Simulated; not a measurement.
**CH₅AsSi: one molecule under many settings**

Aim: run CH₅AsSi under a spread of inputs, and see what each costs and gives.

Method: the settings change from run to run; program: unnamed code, Gaussian basis.

## (1) The relaxed structure

The geometry comes from an earlier relaxation with PBE0-D4/def2-TZVP; it is a stationary point, not always the lowest conformer.

SMILES `C1[SiH2][AsH]1`, 8 atoms, charge 0, spin multiplicity 1.

Atoms are counted from 1 here; the program's logs count them from 0.

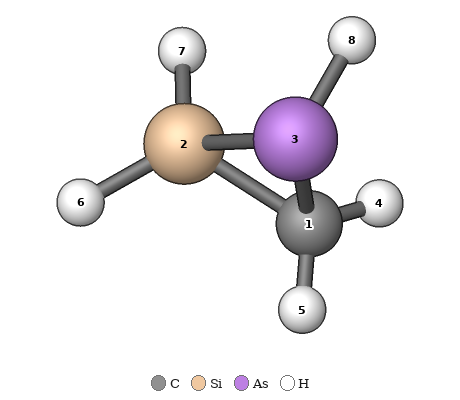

The geometry (carbon grey, silicon light orange, arsenic purple, hydrogen white); atoms are numbered from 1 in the order of the file.

## (2) wB97X-V/def2-SVPD

Set apart from the defaults: charge +1, multiplicity 2.

in.yaml

```yaml
crystal:
  periodic: [false, false, false]
  atoms:
    - {symbol: C, position_ang: [-0.770289, 0.017894, -0.575993]}
    - {symbol: Si, position_ang: [0.707832, 0.663140, 0.315663]}
    - {symbol: As, position_ang: [-0.538107, -1.122687, 1.107201]}
    - {symbol: H, position_ang: [-0.667219, -0.524028, -1.509291]}
    - {symbol: H, position_ang: [-1.690682, 0.591835, -0.522289]}
    - {symbol: H, position_ang: [0.581297, 1.973921, 0.990481]}
    - {symbol: H, position_ang: [2.040832, 0.422339, -0.277138]}
    - {symbol: H, position_ang: [0.428436, -2.079414, 0.415567]}
basis:
  gaussian: {orbitals: def2-SVPD}
total_charge: 1
magnetization: {spin_polarized: true, initial_magnetization: 1}
hamiltonian: {xc: {name: wB97X-V}}
output: {forces: true}
```

Started as:

```
dft run in.yaml --threads 2 --pin off --events-out ev --progress --plain --max-ram 4352MiB
```

The program printed, shortened:

```text
Functional definition: wB97X-V
  name "wB97X-V"
  cite "Mardirossian & Head-Gordon, Phys. Chem. Chem. Phys. 16, 9904 (2014) doi:10.1039/C3CP54374A"
  cite "Becke, J. Chem. Phys. 107, 8554 (1997) doi:10.1063/1.475007"
  cite "Vydrov & Van Voorhis, J. Chem. Phys. 133, 244103 (2010) doi:10.1063/1.3521275"
[...]
      + integral(e_c_pw_opposite_spin*poly(b97_u_opposite, cos0, cos1)) + vv10(b, c)
1189 factors; integrals over basis functions are off by at most 1.2e-3 eV
440 factors; integrals over basis functions are off by at most 6.3e-6 eV
[...]
mean field -69809.89534342 eV, -2565.4663350240 hartree, gradient 1.4e-5 eV, S^2 0.757106; 2 other end points of the search recorded, 0 dependent functions left out
[...]
reference -69809.89534152 eV, -2565.4663349543 hartree; 29, 28 occupied and 93, 94 virtual orbitals, 1189 factors
Total energy: -69809.89534152 eV, -2565.4663349543 hartree
Atom 0 at    -0.770289     0.017894    -0.575993 Å, force    -0.354117    -1.566184     1.214144 eV/Å
Atom 1 at     0.707832     0.663140     0.315663 Å, force     1.353948     2.820863    -1.067648 eV/Å
Atom 2 at    -0.538107    -1.122687     1.107201 Å, force    -0.754325    -0.811490    -0.564958 eV/Å
Atom 3 at    -0.667219    -0.524028    -1.509291 Å, force     0.337863    -0.209557    -0.384115 eV/Å
Atom 4 at    -1.690682     0.591835    -0.522289 Å, force    -0.224678     0.542324     0.237098 eV/Å
Atom 5 at     0.581297     1.973921     0.990481 Å, force    -0.093576    -0.206981     0.239501 eV/Å
Atom 6 at     2.040832     0.422339    -0.277138 Å, force     0.025433    -0.396951     0.270248 eV/Å
Atom 7 at     0.428436    -2.079414     0.415567 Å, force    -0.290549    -0.172022     0.055729 eV/Å
Dipole moment:     0.198186     0.238737    -0.257002 e Å
```

Wall time 18 s (2 threads of Arm Neoverse V2, shared host); peak memory 0.57 GiB.

Largest force 3.306 eV/Å, ⟨S²⟩ 0.757.

## (3) BHLYP/aug-cc-pVDZ

Set apart from the defaults: atoms shaken by 0.08 Å, a grid of angular degree 47.

in.yaml

```yaml
crystal:
  periodic: [false, false, false]
  atoms:
    - {symbol: C, position_ang: [-0.727058, 0.059367, -0.631254]}
    - {symbol: Si, position_ang: [0.774014, 0.554008, 0.323720]}
    - {symbol: As, position_ang: [-0.486942, -1.141997, 1.123870]}
    - {symbol: H, position_ang: [-0.623529, -0.509487, -1.557775]}
    - {symbol: H, position_ang: [-1.715110, 0.536027, -0.355314]}
    - {symbol: H, position_ang: [0.423846, 2.012983, 0.856912]}
    - {symbol: H, position_ang: [1.975731, 0.400254, -0.237616]}
    - {symbol: H, position_ang: [0.349956, -2.033064, 0.428525]}
basis:
  gaussian: {orbitals: aug-cc-pVDZ, final_grid: {core_spheres: 20, valence_spheres: 16, degree: 47}}
hamiltonian: {xc: {name: BHLYP}}
output: {forces: true}
```

Same command.

The program printed, shortened:

```text
Functional definition: BHLYP
  name "BHLYP"
  cite "Becke, J. Chem. Phys. 98, 1372 (1993) doi:10.1063/1.464304"
  cite "Becke, Phys. Rev. A 38, 3098 (1988) doi:10.1103/PhysRevA.38.3098"
  cite "Lee, Yang & Parr, Phys. Rev. B 37, 785 (1988) doi:10.1103/PhysRevB.37.785"
[...]
1364 factors; integrals over basis functions are off by at most 7.7e-4 eV
[...]
mean field -69833.92891141 eV, -2566.3495523572 hartree, gradient 3.0e-5 eV, S^2 0.000000; 0 other end points of the search recorded, 0 dependent functions left out
[...]
reference -69833.92912317 eV, -2566.3495601391 hartree; 29, 29 occupied and 102, 102 virtual orbitals, 1364 factors
Total energy: -69833.92912317 eV, -2566.3495601391 hartree
Atom 0 at    -0.727058     0.059367    -0.631254 Å, force    -1.022779    -0.421159     1.040921 eV/Å
Atom 1 at     0.774014     0.554008     0.323720 Å, force    -3.793744     3.292615     1.589709 eV/Å
Atom 2 at    -0.486942    -1.141997     1.123870 Å, force    -1.813070     1.145772     1.032546 eV/Å
Atom 3 at    -0.623529    -0.509487    -1.557775 Å, force    -0.517680     0.165252     0.268704 eV/Å
Atom 4 at    -1.715110     0.536027    -0.355314 Å, force     1.392322    -0.303032    -1.094978 eV/Å
Atom 5 at     0.423846     2.012983     0.856912 Å, force     0.810342    -1.507052    -0.199780 eV/Å
Atom 6 at     1.975731     0.400254    -0.237616 Å, force     3.291749    -0.453960    -1.452641 eV/Å
Atom 7 at     0.349956    -2.033064     0.428525 Å, force     1.652861    -1.918435    -1.184481 eV/Å
Dipole moment:     0.158642    -0.007985    -0.141626 e Å
```

It took 6 s on 2 threads of Arm Neoverse V2, shared host; peak memory 0.37 GiB.

Largest force 5.269 eV/Å, dipole 1.02 D.

## (4) PBE0-DH/cc-pVTZ-DK

Options: charge +1, multiplicity 2, atoms shaken by 0.08 Å, high accuracy.

in.yaml

```yaml
crystal:
  periodic: [false, false, false]
  atoms:
    - {symbol: C, position_ang: [-0.811450, -0.086773, -0.405536]}
    - {symbol: Si, position_ang: [0.653743, 0.693417, 0.398224]}
    - {symbol: As, position_ang: [-0.529746, -1.117082, 1.145213]}
    - {symbol: H, position_ang: [-0.636130, -0.529924, -1.528817]}
    - {symbol: H, position_ang: [-1.724660, 0.586013, -0.495259]}
    - {symbol: H, position_ang: [0.588174, 1.988078, 0.847887]}
    - {symbol: H, position_ang: [2.113624, 0.385147, -0.407922]}
    - {symbol: H, position_ang: [0.537059, -2.023679, 0.476920]}
basis:
  gaussian: {orbitals: cc-pVTZ-DK}
total_charge: 1
magnetization: {spin_polarized: true, initial_magnetization: 1}
hamiltonian: {xc: {name: PBE0-DH}}
accuracy: high
```

Same command.

The program printed, shortened:

```text
Functional definition: PBE0-DH
  name "PBE0-DH"
  cite "Brémond & Adamo, J. Chem. Phys. 135, 024106 (2011) doi:10.1063/1.3604569"
  cite "Perdew, Burke & Ernzerhof, Phys. Rev. Lett. 77, 3865 (1996) doi:10.1103/PhysRevLett.77.3865"
[...]
3060 factors; integrals over basis functions are off by at most 4.6e-9 eV
[...]
mean field -70504.40705451 eV, -2590.9891696496 hartree, gradient 6.8e-8 eV, S^2 0.763638; 2 other end points of the search recorded, 0 dependent functions left out
15 core orbitals not correlated: weight in the atoms' cores, before any rotation towards them, 1.000 or more for the frozen orbitals, at most 0.000 for the correlated occupied ones
reference -70504.40705638 eV, -2590.9891697186 hartree; 14, 13 occupied and 148, 149 virtual orbitals, 3060 factors
second order -16.49382784 eV of doubles, -0.00000000 eV of singles
Total energy: -70506.46878486 eV, -2591.0649368427 hartree
Relativity: scalar
```

Wall time 29 s (2 threads of Arm Neoverse V2, shared host); peak memory 1.1 GiB.

⟨S²⟩ 0.764.

## (5) HF/def2-TZVP

Options: relativity set to none, high accuracy.

in.yaml

```yaml
crystal:
  periodic: [false, false, false]
  atoms:
    - {symbol: C, position_ang: [-0.770289, 0.017894, -0.575993]}
    - {symbol: Si, position_ang: [0.707832, 0.663140, 0.315663]}
    - {symbol: As, position_ang: [-0.538107, -1.122687, 1.107201]}
    - {symbol: H, position_ang: [-0.667219, -0.524028, -1.509291]}
    - {symbol: H, position_ang: [-1.690682, 0.591835, -0.522289]}
    - {symbol: H, position_ang: [0.581297, 1.973921, 0.990481]}
    - {symbol: H, position_ang: [2.040832, 0.422339, -0.277138]}
    - {symbol: H, position_ang: [0.428436, -2.079414, 0.415567]}
basis:
  gaussian: {orbitals: def2-TZVP}
hamiltonian: {xc: {name: HF}, pseudopotentials: {relativity: none}}
accuracy: high
```

Launched as before.

The program printed:

```text
Functional definition: HF
  name "HF"
  cite "Fock, Z. Phys. 61, 126 (1930) doi:10.1007/BF01340294"
  parent pbe
  exchange = exact_x
  correlation = 0
2586 factors; integrals over basis functions are off by at most 4.8e-9 eV
mean field evaluation 1: about -69765.1099 eV, gradient 2.6e1 eV
mean field evaluation 2: about -69765.3091 eV, gradient 2.6e1 eV
mean field evaluation 4: about -69767.3674 eV, gradient 3.3e0 eV
mean field evaluation 8: about -69767.4169 eV, gradient 2.3e-1 eV
mean field evaluation 16: about -69767.4173 eV, gradient 1.1e-8 eV
mean field -69767.41725548 eV, -2563.9052940850 hartree, gradient 3.3e-8 eV, S^2 0.000000; 0 other end points of the search recorded, 0 dependent functions left out
reference -69767.41725548 eV, -2563.9052940850 hartree; 29, 29 occupied and 117, 117 virtual orbitals, 2586 factors
Total energy: -69767.41725548 eV, -2563.9052940850 hartree
```

Wall time 3.9 s (2 threads of Arm Neoverse V2, shared host); peak memory 0.58 GiB.

## (6) HSE06/def2-mTZVPP

Set apart from the defaults: coordinates scaled by 1.12, a grid of angular degree 23.

in.yaml

```yaml
crystal:
  periodic: [false, false, false]
  atoms:
    - {symbol: C, position_ang: [-0.862724, 0.020041, -0.645112]}
    - {symbol: Si, position_ang: [0.792772, 0.742716, 0.353543]}
    - {symbol: As, position_ang: [-0.602680, -1.257409, 1.240065]}
    - {symbol: H, position_ang: [-0.747286, -0.586912, -1.690406]}
    - {symbol: H, position_ang: [-1.893564, 0.662856, -0.584963]}
    - {symbol: H, position_ang: [0.651052, 2.210792, 1.109338]}
    - {symbol: H, position_ang: [2.285732, 0.473020, -0.310395]}
    - {symbol: H, position_ang: [0.479849, -2.328943, 0.465435]}
basis:
  gaussian: {orbitals: def2-mTZVPP, final_grid: {core_spheres: 8, valence_spheres: 7, degree: 23}}
hamiltonian: {xc: {name: HSE06}}
output: {forces: true}
```

The command is unchanged.

The program printed, shortened:

```text
Functional definition: HSE06
  name "HSE06"
  cite "Heyd, Scuseria & Ernzerhof, J. Chem. Phys. 118, 8207 (2003) doi:10.1063/1.1564060"
  cite "Krukau, Vydrov, Izmaylov & Scuseria, J. Chem. Phys. 125, 224106 (2006) doi:10.1063/1.2404663"
  cite "Heyd & Scuseria, J. Chem. Phys. 120, 7274 (2004) doi:10.1063/1.1668634"
  cite "Ernzerhof & Perdew, J. Chem. Phys. 109, 3313 (1998) doi:10.1063/1.476928"
  cite "Perdew, Burke & Ernzerhof, Phys. Rev. Lett. 77, 3865 (1996) doi:10.1103/PhysRevLett.77.3865"
  parent pbe
[...]
  # The whole range is PBE's own exchange, as in plane waves. The composition of these papers is wPBEh.
[...]
1039 factors; integrals over basis functions are off by at most 1.3e-3 eV
99 factors; integrals over basis functions are off by at most 4.3e-7 eV
[...]
mean field -69822.94169870 eV, -2565.9457797375 hartree, gradient 2.3e-5 eV, S^2 0.000000; 0 other end points of the search recorded, 0 dependent functions left out
[...]
reference -69822.94173543 eV, -2565.9457810875 hartree; 29, 29 occupied and 78, 78 virtual orbitals, 1039 factors
Total energy: -69822.94173543 eV, -2565.9457810875 hartree
Atom 0 at    -0.862724     0.020041    -0.645112 Å, force    -0.051766     0.159560    -0.064492 eV/Å
Atom 1 at     0.792772     0.742716     0.353543 Å, force    -1.271730    -0.717371    -0.563102 eV/Å
Atom 2 at    -0.602680    -1.257409     1.240065 Å, force     2.067577     0.885302    -2.851056 eV/Å
Atom 3 at    -0.747286    -0.586912    -1.690406 Å, force    -0.246755     1.558735     2.805769 eV/Å
Atom 4 at    -1.893564     0.662856    -0.584963 Å, force     2.722074    -1.688599    -0.083915 eV/Å
Atom 5 at     0.651052     2.210792     1.109338 Å, force     0.185915    -1.979357    -1.045809 eV/Å
Atom 6 at     2.285732     0.473020    -0.310395 Å, force    -2.038443     0.373748     0.886827 eV/Å
Atom 7 at     0.479849    -2.328943     0.465435 Å, force    -1.366873     1.407982     0.915778 eV/Å
Dipole moment:     0.058268     0.115080    -0.114193 e Å
```

Wall time 1.8 s (2 threads of Arm Neoverse V2, shared host); peak memory 0.37 GiB.

Largest force 3.631 eV/Å, dipole 0.83 D.

## (7) RPBE/6-31G

Options: D4 dispersion, the search for lower states set to full.

in.yaml

```yaml
crystal:
  periodic: [false, false, false]
  atoms:
    - {symbol: C, position_ang: [-0.770289, 0.017894, -0.575993]}
    - {symbol: Si, position_ang: [0.707832, 0.663140, 0.315663]}
    - {symbol: As, position_ang: [-0.538107, -1.122687, 1.107201]}
    - {symbol: H, position_ang: [-0.667219, -0.524028, -1.509291]}
    - {symbol: H, position_ang: [-1.690682, 0.591835, -0.522289]}
    - {symbol: H, position_ang: [0.581297, 1.973921, 0.990481]}
    - {symbol: H, position_ang: [2.040832, 0.422339, -0.277138]}
    - {symbol: H, position_ang: [0.428436, -2.079414, 0.415567]}
basis:
  gaussian: {orbitals: 6-31G}
hamiltonian: {xc: {name: RPBE}, dispersion: d4}
scf: {lower_state_search: full}
```

Launched as before.

The program printed:

```text
Functional definition: RPBE
  name "RPBE"
  cite "Hammer, Hansen & Nørskov, Phys. Rev. B 59, 7413 (1999) doi:10.1103/PhysRevB.59.7413"
  cite "Perdew, Burke & Ernzerhof, Phys. Rev. Lett. 77, 3865 (1996) doi:10.1103/PhysRevLett.77.3865"
  parameter kappa = 0.804
  parameter beta = 0.06672455060314922
  exchange = rpbe_x(kappa = kappa, mu = beta*pi^2/3)
  correlation = pbe_c(beta = beta)
677 factors; integrals over basis functions are off by at most 2.5e-4 eV
mean field evaluation 1: about -69815.6503 eV, gradient 4.8e1 eV
mean field evaluation 2: about -69815.6368 eV, gradient 4.8e1 eV
mean field evaluation 4: about -69821.2178 eV, gradient 1.0e1 eV
mean field evaluation 8: about -69821.5802 eV, gradient 2.0e-1 eV
mean field evaluation 16: about -69821.5801 eV, gradient 2.8e-5 eV
mean field -69821.58011896 eV, -2565.8957426049 hartree, gradient 2.8e-5 eV, S^2 0.000000; 0 other end points of the search recorded, 0 dependent functions left out
reference -69821.58015173 eV, -2565.8957438093 hartree; 29, 29 occupied and 32, 32 virtual orbitals, 677 factors
Total energy: -69822.21161401 eV, -2565.9189496201 hartree
```

It took 0.85 s on 2 threads of Arm Neoverse V2, shared host; peak memory 0.37 GiB.

## (8) r2SCAN/def2-SVPD

Options: high accuracy.

in.yaml, as its differences from that of step 7:

```diff
@@ -12,4 +12,4 @@
 basis:
-  gaussian: {orbitals: 6-31G}
-hamiltonian: {xc: {name: RPBE}, dispersion: d4}
-scf: {lower_state_search: full}
+  gaussian: {orbitals: def2-SVPD}
+hamiltonian: {xc: {name: r2SCAN}}
+accuracy: high
```

Launched as before.

The program printed:

```text
Functional definition: r2SCAN
  name "r2SCAN"
  cite "Furness, Kaplan, Ning, Perdew & Sun, J. Phys. Chem. Lett. 11, 8208 (2020) doi:10.1021/acs.jpclett.0c02405"
  cite "Furness, Kaplan, Ning, Perdew & Sun, J. Phys. Chem. Lett. 11, 9248 (2020) doi:10.1021/acs.jpclett.0c03077"
  parent r2scan
  parameter k0 = 0.174
  parameter k1 = 0.065
  parameter a1 = 4.9479
  exchange = r2scan_x(k0 = k0, k1 = k1, a1 = a1)
  correlation = r2scan_c
2382 factors; integrals over basis functions are off by at most 4.5e-9 eV
mean field evaluation 1: about -69818.3901 eV, gradient 5.0e1 eV
mean field evaluation 2: about -69802.6116 eV, gradient 8.1e1 eV
mean field evaluation 4: about -69824.5810 eV, gradient 3.7e0 eV
mean field evaluation 8: about -69824.6347 eV, gradient 3.4e-1 eV
mean field evaluation 16: about -69824.6351 eV, gradient 1.2e-5 eV
mean field -69824.63508294 eV, -2566.0080104603 hartree, gradient 8.0e-8 eV, S^2 0.000000; 0 other end points of the search recorded, 0 dependent functions left out
reference -69824.63508388 eV, -2566.0080104951 hartree; 29, 29 occupied and 93, 93 virtual orbitals, 2382 factors
Total energy: -69824.63508388 eV, -2566.0080104951 hartree
```

Run time: 9 s. Hardware: 2 threads of Arm Neoverse V2, shared host; peak memory 0.42 GiB.

## (9) revPBE0/aug-cc-pVDZ

Set apart from the defaults: unrestricted orbitals, atoms shaken by 0.15 Å, density fitting with def2-universal-jkfit, a grid of angular degree 23, D3(BJ) with three-body dispersion.

in.yaml

```yaml
crystal:
  periodic: [false, false, false]
  atoms:
    - {symbol: C, position_ang: [-0.771366, -0.032844, -0.756240]}
    - {symbol: Si, position_ang: [0.894301, 0.491706, 0.373151]}
    - {symbol: As, position_ang: [-0.522782, -1.260223, 1.156134]}
    - {symbol: H, position_ang: [-0.707111, -0.352538, -1.753923]}
    - {symbol: H, position_ang: [-1.848083, 0.723369, -0.726933]}
    - {symbol: H, position_ang: [0.231404, 1.934329, 1.101590]}
    - {symbol: H, position_ang: [2.077768, 0.564004, -0.411353]}
    - {symbol: H, position_ang: [0.538239, -1.993527, 0.232174]}
basis:
  gaussian: {orbitals: aug-cc-pVDZ, fitting: {mean_field: def2-universal-jkfit}, final_grid: {core_spheres: 8, valence_spheres: 7, degree: 23}}
magnetization: {spin_polarized: true, initial_magnetization: 0}
hamiltonian: {xc: {name: revPBE0}, dispersion: d3bjatm}
```

Launched as before.

The program printed, shortened:

```text
Functional definition: revPBE0
  name "revPBE0"
  cite "Zhang & Yang, Phys. Rev. Lett. 80, 890 (1998) doi:10.1103/PhysRevLett.80.890"
  cite "Adamo & Barone, J. Chem. Phys. 110, 6158 (1999) doi:10.1063/1.478522"
  cite "Perdew, Burke & Ernzerhof, Phys. Rev. Lett. 77, 3865 (1996) doi:10.1103/PhysRevLett.77.3865"
[...]
559 factors; integrals over basis functions are off by at most 4.3e-1 eV
[...]
mean field -69827.94565578 eV, -2566.1296717682 hartree, gradient 1.7e-5 eV, S^2 0.000000; 0 other end points of the search recorded, 0 dependent functions left out
reference -69827.94573603 eV, -2566.1296747174 hartree; 29, 29 occupied and 102, 102 virtual orbitals, 559 factors
Total energy: -69828.35081418 eV, -2566.1445610651 hartree
```

It took 2.5 s on 2 threads of Arm Neoverse V2, shared host; peak memory 0.37 GiB.

⟨S²⟩ 0.000.

## (10) RPA/pcseg-2

This run has coordinates scaled by 1.05, correlated electrons set to all.

in.yaml

```yaml
crystal:
  periodic: [false, false, false]
  atoms:
    - {symbol: C, position_ang: [-0.808804, 0.018788, -0.604792]}
    - {symbol: Si, position_ang: [0.743224, 0.696297, 0.331446]}
    - {symbol: As, position_ang: [-0.565013, -1.178821, 1.162561]}
    - {symbol: H, position_ang: [-0.700580, -0.550230, -1.584755]}
    - {symbol: H, position_ang: [-1.775216, 0.621427, -0.548403]}
    - {symbol: H, position_ang: [0.610362, 2.072617, 1.040005]}
    - {symbol: H, position_ang: [2.142874, 0.443456, -0.290995]}
    - {symbol: H, position_ang: [0.449858, -2.183384, 0.436346]}
basis:
  gaussian: {orbitals: pcseg-2}
hamiltonian: {xc: {name: PBE0}}
correlation: {method: rpa, electrons: all}
```

The command is unchanged.

The program printed:

```text
Functional definition: PBE0
  name "PBE0"
  cite "Adamo & Barone, J. Chem. Phys. 110, 6158 (1999) doi:10.1063/1.478522"
  cite "Perdew, Burke & Ernzerhof, Phys. Rev. Lett. 77, 3865 (1996) doi:10.1103/PhysRevLett.77.3865"
  parent pbe
  parameter a = 0.25
  parameter kappa = 0.804
  parameter beta = 0.06672455060314922
  exchange = (1 - a)*pbe_x(kappa = kappa, mu = beta*pi^2/3) + a*exact_x
  correlation = pbe_c(beta = beta)
1072 factors; integrals over basis functions are off by at most 1.1e-3 eV
mean field evaluation 1: about -69819.7203 eV, gradient 5.1e1 eV
mean field evaluation 2: about -69819.8168 eV, gradient 5.1e1 eV
mean field evaluation 4: about -69826.0165 eV, gradient 8.4e0 eV
mean field evaluation 8: about -69826.2479 eV, gradient 1.2e0 eV
mean field evaluation 16: about -69826.2518 eV, gradient 2.3e-4 eV
mean field -69826.25183092 eV, -2566.0674248530 hartree, gradient 7.2e-6 eV, S^2 0.000000; 0 other end points of the search recorded, 0 dependent functions left out
reference -69766.51741196 eV, -2563.8722254456 hartree; 29, 29 occupied and 148, 148 virtual orbitals, 1072 factors
Total energy: -69792.46138671 eV, -2564.8256489321 hartree
```

Wall time 6 s (2 threads of Arm Neoverse V2, shared host); peak memory 0.37 GiB.

## (11) All runs side by side

```tsv
level	charge	multiplicity	geometry	functions	energy (eV)	time
wB97X-V/def2-SVPD	1	2	relaxed	122	-69809.895	18 s
BHLYP/aug-cc-pVDZ	0	1	shaken	131	-69833.929	6 s
PBE0-DH/cc-pVTZ-DK	1	2	shaken	177	-70506.469	29 s
HF/def2-TZVP	0	1	relaxed	146	-69767.417	3.9 s
HSE06/def2-mTZVPP	0	1	scaled	107	-69822.942	1.8 s
RPBE/6-31G	0	1	relaxed	61	-69822.212	0.85 s
r2SCAN/def2-SVPD	0	1	relaxed	122	-69824.635	9 s
revPBE0/aug-cc-pVDZ	0	1	shaken	131	-69828.351	2.5 s
RPA/pcseg-2	0	1	scaled	177	-69792.461	6 s
```

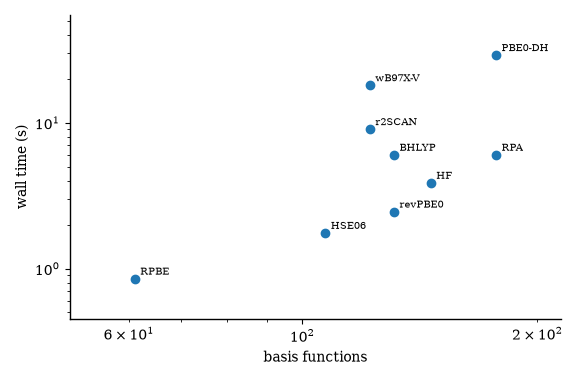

Wall time against the number of basis functions (shared host).

## (12) What came out

| quantity | value |
| --- | --- |
| runs | 9 |
| quickest | RPBE/6-31G, 0.85 s |
| slowest | PBE0-DH/cc-pVTZ-DK, 29 s |
| spread of total energies, same state and geometry | 57.2 eV |

In words: PBE0-DH/cc-pVTZ-DK took 34 times as long as RPBE/6-31G. The totals spread over 57 eV; they can't be compared across methods or bases.
